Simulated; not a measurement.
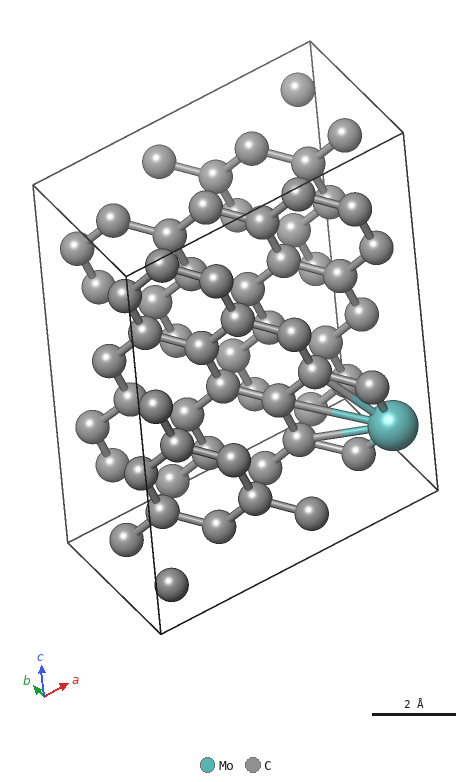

Fig. 1: The starting structure (ball-and-stick view of the cell of the calculation, seen slightly off an axis). An atom can appear more than once, as a periodic image.

# Geometry relaxation, with input and output: MoC$_{63}$ (part 1 of 3)

System: MoC$_{63}$ (defect cell, 64 atoms in the cell).
Method: DFT PBE, scalar-relativistic, plane waves, PAW, spin-polarised.

The structure derives from an entry of the Crystallography Open Database.

### Output
```
settings of this run that can trade accuracy for cost: output.eigenvalues: false. Do not mix this run's numbers with those of runs without the same settings; the input reference describes each key
Engine: dft, aarch64-unknown-linux-gnu
Pseudopotentials: kind: paw
Pseudopotential: Mo, paw, valence charge 14, recommended cutoff 420 eV (normal), Mo.paw
Pseudopotential: C, paw, valence charge 4, recommended cutoff 420 eV (normal), C.paw
Functional definition: PBE
  parameter kappa = 0.804
  parameter beta = 0.06672455060314922
  exchange = pbe_x(kappa = kappa, mu = beta*pi^2/3)
  correlation = pbe_c(beta = beta)
Crystal: 64 atoms, lattice volume = 559.519 Å³
Basis set: ecut = 420 eV, 10931 PW (Γ), exchange–correlation on 120×120×120 points (8 copies of the dense FFT grid, shifted against one another)
Bands: 198, of which v1, the nominal top of the filled ones, is band 133 counted from 1 (132 counted from 0)
Symmetry: 1 space group operations
Space group: P1 (ITA 1), of the structure as read, at distance tolerance 8.2e-5 Å
Magnetic group: BNS 1.1 (UNI 1), of the structure as read, at distance tolerance 8.2e-5 Å
k-points: 14 of 27 (time reversal used)
Non-local potential: Mo, projectors of the file, l = 0: 3, l = 1: 2, l = 2: 2, l = 3: 1
Non-local potential: C, projectors of the file, l = 0: 2, l = 1: 2, l = 2: 1
PAW form: soft (Blöchl's): semilocal exchange-correlation on the pseudo side does not see the compensation charge
PAW one-centre angular grid: Mo, 590 points (default); XC on 64 Gauss nodes
PAW one-centre angular grid: C, 110 points (default); XC on 64 Gauss nodes
Initial density: superposition of atomic densities (chi_scale 0.1, normalization cell, long waves kept (reshape's long-wave potential 0.14 eV rms))
Starting moments: Σ|m| = 2 μB on 4 of 64 sites
Initial wavefunctions: pseudopotential atomic-orbital guess
Functional: x = pbe(κ = 0.804, μ = 0.2195149727645171), c = pbe(β = 0.06672455060314922)
SCF iter   1: F=—  HF=-20707.684912 eV  |F-HF|=—  |Δ(HF+E_count)|=         —  Δρ=6.94e-2 (↑6.76e-2 ↓6.94e-2)  dr2=9.35e1  dr2_m=2.18e-1  M=0.665 μB ∫|m|=0.748 μB  β_m=0.30  ethr=3.10e-3  ⟨swp⟩=5.3  Hψ=24329  notcnv=0  defer=1129
Mixer restart at iter 1: flushing history
preconditioner: auto → Kerker (q_TF=auto, 2.410 Å⁻¹)  [metal: Δε(μ)=0.009 eV  Ē_g=16.010 eV  σ=0.050 eV  W_gap=0.10  n_scr=142 (ndim 8)  ℏωp=25.2 eV  f_vac=0.000  D(μ)=7.64/eV (n_scr^D=32)]
spin=Collinear: Kerker preconditioning applied to the charge; magnetization (m = ρ↑ − ρ↓) channel mixes plain (no charge-response kernel on spin).
SCF iter   2: F=—  HF=-20716.303133 eV  |F-HF|=—  |Δ(HF+E_count)|=    8.62e0  Δρ=5.24e-2 (↑5.01e-2 ↓5.24e-2)  dr2=5.60e1  dr2_m=1.40e-1  M=0.671 μB ∫|m|=0.753 μB  β_m=0.65  ethr=3.10e-3  ⟨swp⟩=2.4  Hψ=9157  notcnv=0  defer=1644
SCF iter   3: F=—  HF=-20732.554652 eV  |F-HF|=—  |Δ(HF+E_count)|=    1.63e1  Δρ=1.01e-2 (↑9.55e-3 ↓1.01e-2)  dr2=6.76e0  dr2_m=5.88e-3  M=0.492 μB ∫|m|=0.645 μB  β_m=0.79  ethr=3.10e-3  ⟨swp⟩=3.0  Hψ=10000  notcnv=0  defer=1644
SCF iter   4: F=—  HF=-20731.517651 eV  |F-HF|=—  |Δ(HF+E_count)|=    1.04e0  Δρ=5.87e-3 (↑5.58e-3 ↓5.87e-3)  dr2=1.15e0  dr2_m=1.12e-3  M=0.548 μB ∫|m|=0.704 μB  β_m=0.83  ethr=2.54e-3  ⟨swp⟩=2.1  Hψ=6885  notcnv=0  defer=1656
SCF iter   5: F=—  HF=-20731.555932 eV  |F-HF|=—  |Δ(HF+E_count)|=   3.83e-2  Δρ=2.55e-3 (↑2.55e-3 ↓2.41e-3)  dr2=1.84e-1  dr2_m=1.08e-3  M=0.594 μB ∫|m|=0.794 μB  β_m=0.88  ethr=4.33e-4  ⟨swp⟩=2.0  Hψ=9208  notcnv=0  defer=1658
SCF iter   6: F=—  HF=-20731.598524 eV  |F-HF|=—  |Δ(HF+E_count)|=         —  Δρ=1.17e-3 (↑9.24e-4 ↓1.17e-3)  dr2=3.18e-2  dr2_m=8.82e-4  M=0.697 μB ∫|m|=0.952 μB  β_m=0.88  ethr=6.91e-5  ⟨swp⟩=2.2  Hψ=9150  notcnv=0  defer=1637
Mixer restart at iter 6: flushing history
SCF iter   7: F=—  HF=-20731.609599 eV  |F-HF|=—  |Δ(HF+E_count)|=   1.11e-2  Δρ=6.33e-4 (↑6.33e-4 ↓4.86e-4)  dr2=1.12e-2  dr2_m=3.18e-4  M=0.736 μB ∫|m|=1.035 μB  β_m=0.94  ethr=1.20e-5  ⟨swp⟩=2.0  Hψ=8520  notcnv=0  defer=1637
SCF iter   8: F=—  HF=-20731.613661 eV  |F-HF|=—  |Δ(HF+E_count)|=   4.06e-3  Δρ=4.68e-4 (↑2.83e-4 ↓4.68e-4)  dr2=4.89e-3  dr2_m=1.69e-4  M=0.779 μB ∫|m|=1.120 μB  β_m=0.97  ethr=4.20e-6  ⟨swp⟩=2.2  Hψ=9058  notcnv=0  defer=1634
SCF iter   9: F=—  HF=-20731.614702 eV  |F-HF|=—  |Δ(HF+E_count)|=   1.04e-3  Δρ=1.38e-4 (↑1.38e-4 ↓8.84e-5)  dr2=6.94e-4  dr2_m=2.89e-5  M=0.820 μB ∫|m|=1.213 μB  β_m=0.98  ethr=1.84e-6  ⟨swp⟩=2.0  Hψ=8322  notcnv=0  defer=1634
SCF iter  10: F=—  HF=-20731.614705 eV  |F-HF|=—  |Δ(HF+E_count)|=         —  Δρ=8.30e-5 (↑6.16e-5 ↓8.30e-5)  dr2=1.19e-4  dr2_m=1.84e-5  M=0.846 μB ∫|m|=1.267 μB  β_m=0.98  ethr=2.61e-7  ⟨swp⟩=2.4  Hψ=9153  notcnv=0  defer=1634
Mixer restart at iter 10: flushing history
SCF iter  11: F=—  HF=-20731.614735 eV  |F-HF|=—  |Δ(HF+E_count)|=   3.02e-5  Δρ=5.43e-5 (↑3.68e-5 ↓5.43e-5)  dr2=4.81e-5  dr2_m=8.26e-6  M=0.853 μB ∫|m|=1.284 μB  β_m=0.99  ethr=4.48e-8  ⟨swp⟩=2.2  Hψ=9149  notcnv=0  defer=1634
SCF iter  12: F=—  HF=-20731.614742 eV  |F-HF|=—  |Δ(HF+E_count)|=   6.72e-6  Δρ=2.91e-5 (↑2.91e-5 ↓2.12e-5)  dr2=1.69e-5  dr2_m=1.42e-6  M=0.861 μB ∫|m|=1.302 μB  β_m=0.97  ethr=1.81e-8  ⟨swp⟩=2.0  Hψ=9230  notcnv=0  defer=1634
SCF iter  13: F=-20731.614738 eV  HF=-20731.614742 eV  |F-HF|=4.14e-6  |Δ(HF+E_count)|=   5.55e-7  Δρ=1.82e-5 (↑1.04e-5 ↓1.82e-5)  dr2=5.72e-6  dr2_m=1.33e-7  M=0.866 μB ∫|m|=1.313 μB  ethr=6.35e-9  ⟨swp⟩=2.0  Hψ=14920  notcnv=0
SCF 1 converged in 13 iterations: F = -20731.614738 eV  dr2 = 5.72e-6
  greatest PAW one-centre occupation: 1.058 electrons in one spin orbital (limit 2), on the Mo atom at site 0 (counted from 0), in its partial waves of l = 1
relax step   1: F+E_penalty+E_count = -20731.61473829 eV  Δ(F+E_penalty+E_count) = +0.000e0 eV  max|allowed force component| = 4.475e1 eV/Å  Δτ_max = 0.0000 Å  (13 SCF iters, dr2 threshold 6.25e-5 eV, accepted)
Initial density: handed on by an earlier stage of this run
Starting moments: Σ|m| = 2 μB on 4 of 64 sites; this step starts from the density that it was given
Initial wavefunctions: those handed on with the density
iter 1 solved again at ethr=7.17e-4 eV; its pass at ethr=3.10e-3 eV (dr2=1.91e0 eV) is discarded
SCF iter   1: F=—  HF=-20743.130174 eV  |F-HF|=—  |Δ(HF+E_count)|=         —  Δρ=1.14e-2 (↑9.57e-3 ↓1.14e-2)  dr2=1.95e0  dr2_m=1.79e-2  M=0.806 μB ∫|m|=1.214 μB  β_m=0.30  ethr=7.17e-4  ⟨swp⟩=1.1  Hψ=24173  notcnv=0  defer=1483
preconditioner: auto → Kerker (q_TF=auto, 2.410 Å⁻¹)  [metal: Δε(μ)=0.001 eV  Ē_g=15.466 eV  σ=0.050 eV  W_gap=0.01  n_scr=142 (ndim 8)  ℏωp=25.2 eV  f_vac=0.001  D(μ)=15.80/eV (n_scr^D=100)]
spin=Collinear: Kerker preconditioning applied to the charge; magnetization (m = ρ↑ − ρ↓) channel mixes plain (no charge-response kernel on spin).
SCF iter   2: F=—  HF=-20744.753905 eV  |F-HF|=—  |Δ(HF+E_count)|=    1.62e0  Δρ=8.34e-3 (↑6.64e-3 ↓8.34e-3)  dr2=1.11e0  dr2_m=1.27e-2  M=0.964 μB ∫|m|=1.367 μB  β_m=0.65  ethr=7.17e-4  ⟨swp⟩=2.0  Hψ=6700  notcnv=0  defer=1532
SCF iter   3: F=—  HF=-20746.871981 eV  |F-HF|=—  |Δ(HF+E_count)|=    2.12e0  Δρ=2.47e-3 (↑1.69e-3 ↓2.47e-3)  dr2=2.23e-1  dr2_m=5.89e-3  M=1.344 μB ∫|m|=1.760 μB  β_m=0.82  ethr=4.18e-4  ⟨swp⟩=3.0  Hψ=9810  notcnv=0  defer=1630
SCF iter   4: F=—  HF=-20746.853303 eV  |F-HF|=—  |Δ(HF+E_count)|=         —  Δρ=1.27e-3 (↑1.04e-3 ↓1.27e-3)  dr2=3.68e-2  dr2_m=1.96e-3  M=1.497 μB ∫|m|=1.988 μB  β_m=0.82  ethr=8.38e-5  ⟨swp⟩=2.1  Hψ=7758  notcnv=0  defer=1627
Mixer restart at iter 4: flushing history
SCF iter   5: F=—  HF=-20746.852914 eV  |F-HF|=—  |Δ(HF+E_count)|=   3.89e-4  Δρ=5.91e-4 (↑5.91e-4 ↓5.63e-4)  dr2=8.75e-3  dr2_m=5.58e-4  M=1.533 μB ∫|m|=2.071 μB  β_m=0.81  ethr=1.38e-5  ⟨swp⟩=2.0  Hψ=9046  notcnv=0  defer=1629
SCF iter   6: F=—  HF=-20746.853786 eV  |F-HF|=—  |Δ(HF+E_count)|=   8.72e-4  Δρ=2.77e-4 (↑2.77e-4 ↓2.72e-4)  dr2=2.22e-3  dr2_m=1.90e-4  M=1.545 μB ∫|m|=2.116 μB  β_m=0.90  ethr=3.29e-6  ⟨swp⟩=2.0  Hψ=9025  notcnv=0  defer=1630
SCF iter   7: F=—  HF=-20746.854313 eV  |F-HF|=—  |Δ(HF+E_count)|=   5.27e-4  Δρ=1.09e-4 (↑1.09e-4 ↓1.02e-4)  dr2=2.91e-4  dr2_m=2.17e-5  M=1.568 μB ∫|m|=2.174 μB  β_m=0.95  ethr=8.36e-7  ⟨swp⟩=2.0  Hψ=9273  notcnv=0  defer=1630
iter 8 did not close the SCF: its close was put off for a magnetic moment that had not settled (scf_convergence_deferred on its scf_iter line)
SCF iter   8: F=-20746.854314 eV  HF=-20746.854357 eV  |F-HF|=4.35e-5  |Δ(HF+E_count)|=   4.46e-5  Δρ=5.35e-5 (↑5.35e-5 ↓3.68e-5)  dr2=7.62e-5  dr2_m=2.04e-6  M=1.571 μB ∫|m|=2.193 μB  β_m=0.94  ethr=3.76e-8  ⟨swp⟩=2.0  Hψ=18413  notcnv=0
SCF iter   9: F=-20746.854342 eV  HF=-20746.854357 eV  |F-HF|=1.51e-5  |Δ(HF+E_count)|=   1.09e-7  Δρ=2.47e-5 (↑1.78e-5 ↓2.47e-5)  dr2=2.38e-5  dr2_m=3.17e-7  M=1.574 μB ∫|m|=2.203 μB  ethr=2.87e-8  ⟨swp⟩=2.0  Hψ=16399  notcnv=0
SCF 2 converged in 9 iterations: F = -20746.854342 eV  dr2 = 2.38e-5
  greatest PAW one-centre occupation: 1.012 electrons in one spin orbital (limit 2), on the Mo atom at site 0 (counted from 0), in its partial waves of l = 1
relax step   2: F+E_penalty+E_count = -20746.85434240 eV  Δ(F+E_penalty+E_count) = -1.524e1 eV  max|allowed force component| = 1.742e1 eV/Å  Δτ_max = 0.1936 Å  (9 SCF iters, dr2 threshold 1.00e-4 eV, accepted)
[... from here on the SCF iterations and repeated set-up lines of each step are left out, up to the last step ...]
SCF 3 converged in 9 iterations: F = -20752.115353 eV  dr2 = 1.34e-5
relax step   3: F+E_penalty+E_count = -20752.11535281 eV  Δ(F+E_penalty+E_count) = -5.261e0 eV  max|allowed force component| = 6.701e0 eV/Å  Δτ_max = 0.1947 Å  (9 SCF iters, dr2 threshold 1.00e-4 eV, accepted)
SCF 4 converged in 8 iterations: F = -20753.640092 eV  dr2 = 1.75e-5
relax step   4: F+E_penalty+E_count = -20753.64009158 eV  Δ(F+E_penalty+E_count) = -1.525e0 eV  max|allowed force component| = 6.219e0 eV/Å  Δτ_max = 0.1951 Å  (8 SCF iters, dr2 threshold 1.00e-4 eV, accepted)
SCF 5 converged in 11 iterations: F = -20755.002467 eV  dr2 = 1.29e-6
relax step   5: F+E_penalty+E_count = -20755.00246663 eV  Δ(F+E_penalty+E_count) = -1.362e0 eV  max|allowed force component| = 4.504e0 eV/Å  Δτ_max = 0.1943 Å  (11 SCF iters, dr2 threshold 1.00e-4 eV, accepted)
SCF 6 converged in 9 iterations: F = -20756.225786 eV  dr2 = 3.05e-6
relax step   6: F+E_penalty+E_count = -20756.22578646 eV  Δ(F+E_penalty+E_count) = -1.223e0 eV  max|allowed force component| = 2.381e0 eV/Å  Δτ_max = 0.1963 Å  (9 SCF iters, dr2 threshold 1.00e-4 eV, accepted)
SCF 7 converged in 9 iterations: F = -20757.098347 eV  dr2 = 4.01e-6
relax step   7: F+E_penalty+E_count = -20757.09834728 eV  Δ(F+E_penalty+E_count) = -8.726e-1 eV  max|allowed force component| = 1.280e0 eV/Å  Δτ_max = 0.2000 Å  (9 SCF iters, dr2 threshold 1.00e-4 eV, accepted)
SCF 8 converged in 8 iterations: F = -20757.498782 eV  dr2 = 7.01e-5
relax step   8: F+E_penalty+E_count = -20757.49878175 eV  Δ(F+E_penalty+E_count) = -4.004e-1 eV  max|allowed force component| = 1.964e-1 eV/Å  Δτ_max = 0.1947 Å  (8 SCF iters, dr2 threshold 1.00e-4 eV, accepted)
SCF 9 converged in 10 iterations: F = -20757.479841 eV  dr2 = 8.89e-8
relax step   9: F+E_penalty+E_count = -20757.47984053 eV  Δ(F+E_penalty+E_count) = +1.894e-2 eV  max|allowed force component| = 4.070e-1 eV/Å  Δτ_max = 0.0984 Å  (10 SCF iters, rejected (line search))
SCF 10 converged in 9 iterations: F = -20757.517978 eV  dr2 = 6.57e-8
relax step  10: F+E_penalty+E_count = -20757.51797845 eV  Δ(F+E_penalty+E_count) = -1.920e-2 eV  max|allowed force component| = 5.273e-2 eV/Å  Δτ_max = 0.0479 Å  (9 SCF iters, accepted)
SCF iter   1: F=—  HF=-20757.525086 eV  |F-HF|=—  |Δ(HF+E_count)|=         —  Δρ=1.42e-3 (↑1.32e-3 ↓1.42e-3)  dr2=2.36e-2  dr2_m=8.31e-4  M=1.999 μB ∫|m|=2.714 μB  β_m=0.65  ethr=1.23e-4  ⟨swp⟩=2.1  Hψ=10195  notcnv=0  defer=1635
preconditioner: auto → Resta (q_TF=auto, 2.410 Å⁻¹)  ε∞=3.7  [insulator: Δε(μ)=0.195 eV  Ē_g=15.230 eV  σ=0.050 eV  W_gap=0.99  n_scr=142 (ndim 8)  ℏωp=25.2 eV  f_vac=0.019  D(μ)=0.06/eV (n_scr^D=0)  ε∞_Penn≈3.7]
spin=Collinear: Resta preconditioning applied to the charge; magnetization (m = ρ↑ − ρ↓) channel mixes plain (no charge-response kernel on spin).
SCF iter   2: F=—  HF=-20757.520061 eV  |F-HF|=—  |Δ(HF+E_count)|=   5.03e-3  Δρ=4.89e-4 (↑4.55e-4 ↓4.89e-4)  dr2=1.85e-3  dr2_m=1.54e-4  M=1.999 μB ∫|m|=2.714 μB  β_m=0.60  ethr=8.87e-6  ⟨swp⟩=2.0  Hψ=7916  notcnv=0  defer=1635
SCF iter   3: F=—  HF=-20757.519933 eV  |F-HF|=—  |Δ(HF+E_count)|=   1.27e-4  Δρ=1.00e-4 (↑1.00e-4 ↓9.75e-5)  dr2=8.92e-5  dr2_m=1.32e-5  M=1.999 μB ∫|m|=2.714 μB  β_m=0.73  ethr=6.94e-7  ⟨swp⟩=2.0  Hψ=9253  notcnv=0  defer=1635
SCF iter   4: F=—  HF=-20757.519965 eV  |F-HF|=—  |Δ(HF+E_count)|=   3.12e-5  Δρ=2.27e-5 (↑2.27e-5 ↓2.10e-5)  dr2=1.18e-5  dr2_m=6.30e-7  M=1.999 μB ∫|m|=2.713 μB  β_m=0.73  ethr=3.35e-8  ⟨swp⟩=2.0  Hψ=9269  notcnv=0  defer=1635
SCF iter   5: F=—  HF=-20757.519969 eV  |F-HF|=—  |Δ(HF+E_count)|=   3.89e-6  Δρ=7.66e-6 (↑7.66e-6 ↓5.86e-6)  dr2=1.36e-6  dr2_m=5.52e-8  M=1.999 μB ∫|m|=2.713 μB  β_m=0.87  ethr=4.45e-9  ⟨swp⟩=2.0  Hψ=8146  notcnv=0  defer=1635
SCF iter   6: F=—  HF=-20757.519970 eV  |F-HF|=—  |Δ(HF+E_count)|=   1.62e-6  Δρ=2.80e-6 (↑2.80e-6 ↓2.68e-6)  dr2=2.34e-7  dr2_m=2.47e-9  M=1.999 μB ∫|m|=2.713 μB  β_m=0.93  ethr=5.10e-10  ⟨swp⟩=2.5  Hψ=9303  notcnv=0  defer=1635
SCF iter   7: F=—  HF=-20757.519970 eV  |F-HF|=—  |Δ(HF+E_count)|=   1.93e-8  Δρ=1.54e-6 (↑1.54e-6 ↓1.38e-6)  dr2=4.58e-8  dr2_m=2.96e-10  M=1.999 μB ∫|m|=2.713 μB  β_m=0.84  ethr=8.79e-11  ⟨swp⟩=2.5  Hψ=9230  notcnv=0  defer=1635
SCF iter   8: F=—  HF=-20757.519970 eV  |F-HF|=—  |Δ(HF+E_count)|=  1.64e-10  Δρ=4.32e-7 (↑4.32e-7 ↓3.83e-7)  dr2=4.23e-9  dr2_m=9.67e-11  M=1.999 μB ∫|m|=2.713 μB  β_m=0.85  ethr=1.72e-11  ⟨swp⟩=2.0  Hψ=9080  notcnv=0  defer=1635
SCF iter   9: F=-20757.519970 eV  HF=-20757.519970 eV  |F-HF|=2.50e-8  |Δ(HF+E_count)|=   1.44e-8  Δρ=7.94e-7 (↑7.94e-7 ↓5.47e-7)  dr2=2.72e-8  dr2_m=1.35e-10  M=1.999 μB ∫|m|=2.713 μB  ethr=1.59e-12  ⟨swp⟩=1.0  Hψ=14937  notcnv=0
SCF 11 converged in 9 iterations: F = -20757.519970 eV  dr2 = 2.72e-8
relax step  11: F+E_penalty+E_count = -20757.51997016 eV  Δ(F+E_penalty+E_count) = -1.992e-3 eV  max|allowed force component| = 3.252e-2 eV/Å  Δτ_max = 0.0228 Å  (9 SCF iters, accepted)
```

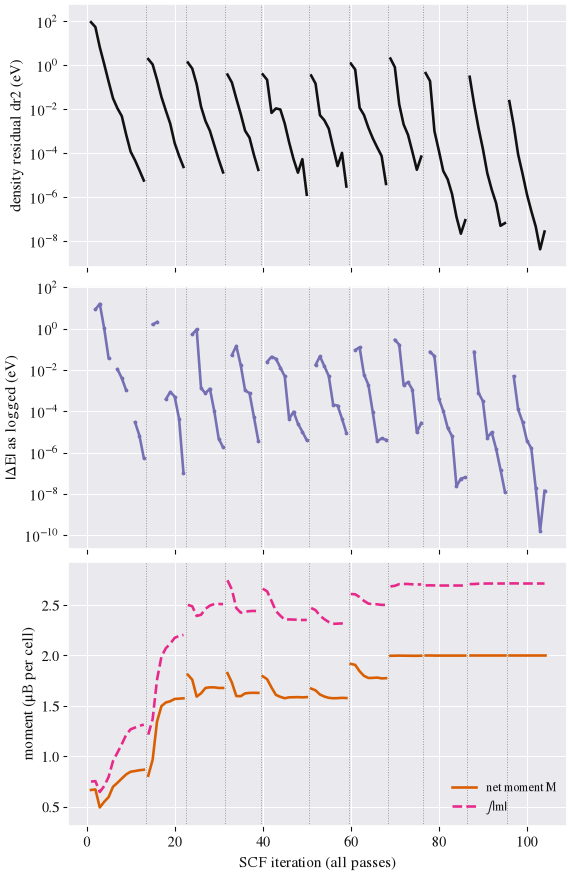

Fig. 2: Convergence of the self-consistent field: density residual dr2, size of the energy change and magnetic moment against the SCF iteration. The dotted lines part the SCF passes of the relaxation: geometry steps, rejected trials and re-solves on a re-selected basis. The 11 passes take 8 to 13 iterations each, 104 in all. The net moment goes from 0.7 to 2.0 μB per cell.

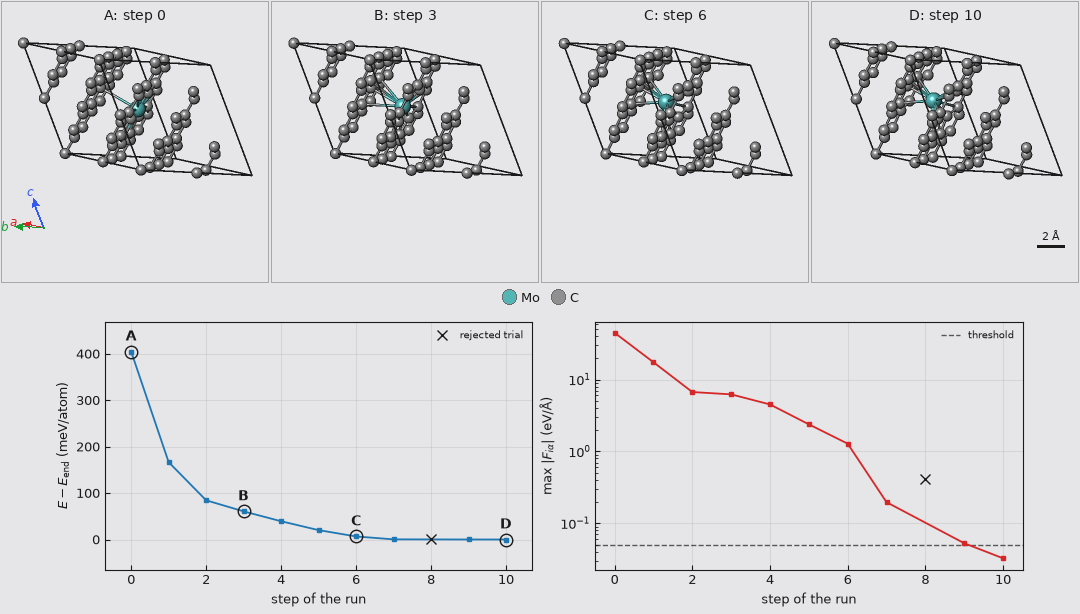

Fig. 3: Frames of the relaxation (ball-and-stick view of the cell of the calculation (origin shifted), seen at an oblique angle) above the curves, on which the letters mark them (the first geometry is step 0 here and step 1 in the log).

The run behind this (64 atoms in its input) took 53 min (wall time) on 4 threads of Arm Neoverse N1, with a peak memory of 3.9 GiB. Command: `dft run input.yaml --threads 4 --pin off --max-ram 10240MiB --backend cpu --events-out ev --progress --plain --runs-dir out`. The host was shared with other jobs. The program was a development build.
